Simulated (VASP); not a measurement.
# Band structure of TlBiSe₂

TlBiSe₂, trigonal, space group R3̄m (No. 166), a = 4.282 Å and c = 22.755 Å. The bands below were taken from an r²SCAN calculation by VASP (a plane-wave cutoff of 350 eV and 6 × 6 × 6 k-points). Dots are the computed points. Zero is the top of the valence band.

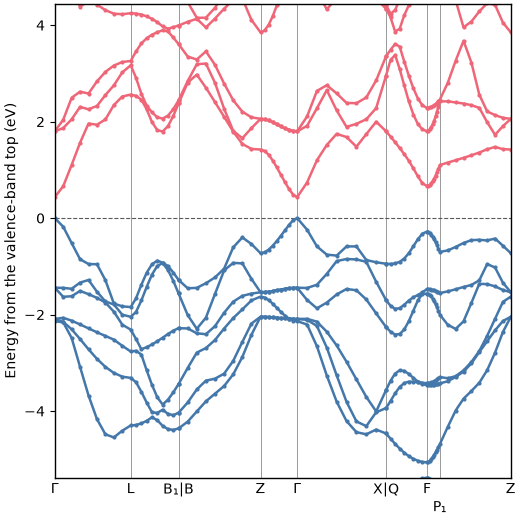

## Read from the plot

1. Where on the path is the highest filled state?
2. Where does the lowest empty state lie?
3. Is the gap on this path direct, and how large is it?

## Answers

1. At Γ.
2. At Γ.
3. Direct, 0.44 eV.

No spin–orbit coupling is included, which for Bi and Tl changes the bands noticeably.

Measured cost: 94 s on 8 MPI ranks of Intel Xeon Platinum 8259CL at 2.50GHz (Skylake/Cascade Lake), shared host (VASP, SCF and bands, r2SCAN, TlBiSe2, 4 atoms, k-mesh 6×6×6, cutoff 350 eV).
